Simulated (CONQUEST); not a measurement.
System: P (space group Cmce).

How it was computed, with CONQUEST 1.3: DFT in numerical atomic orbitals with pseudopotentials, no spin polarisation; energies at scaled volumes of the given cell, shape and fractions fixed, counted from the fit's minimum, third-order Birch-Murnaghan fit. All runs: no spin polarisation.

```json
{"setting": "k mesh", "value": "8×6×3"}
{"setting": "occupations", "value": "Fermi–Dirac"}
{"setting": "smearing width", "value": "0.05 eV"}
```

Settings that differ: PBEsol: potentials PseudoDojo-NC-PBEsol; LDA: potentials PseudoDojo-NC-LDA.

Describe the result: the pressure against volume, with one curve for each functional. The cases: PBEsol; LDA.

The fitted equilibrium volumes, smallest first, are LDA 20.248, PBEsol 20.693 Å³/atom. The fitted bulk moduli, smallest first, are PBEsol 74.9, LDA 77.3 GPa. For PBEsol, the pressure falls from 6.35 GPa at volume 19.23 Å³/atom to −3.15 GPa at 21.69 Å³/atom, and changes sign near 20.70 Å³/atom. For LDA, the pressure falls from 4.44 GPa at volume 19.23 Å³/atom to −4.61 GPa at 21.69 Å³/atom, and changes sign near 20.25 Å³/atom.

PBEsol:
```
volume (Å³/atom)  pressure (GPa)
           19.23            6.35
           19.64            4.29
           20.05            2.52
           20.46            0.87
           20.87           -0.62
           21.28           -2.00
           21.69           -3.15
```

LDA:
```
volume (Å³/atom)  pressure (GPa)
           19.23            4.44
           19.64            2.47
           20.05            0.79
           20.46           -0.79
           20.87           -2.21
           21.28           -3.52
           21.69           -4.61
```

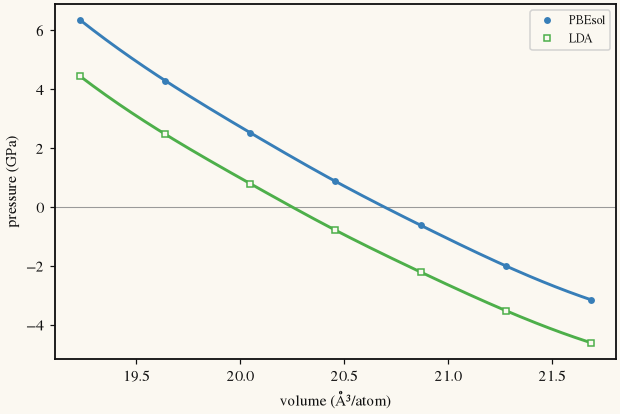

Note: shape and atomic fractions are frozen while scaling, which makes layered, chain and framework solids too stiff.

Wall-clock times: PBEsol equation of state, 4.2 min on one thread of AMD EPYC 9R45 (Zen 5); LDA equation of state, 5.2 min on one thread of Intel Xeon 6975P-C (Granite Rapids). This isn't a like-for-like benchmark. The hosts were shared with other jobs, which can slow a run.
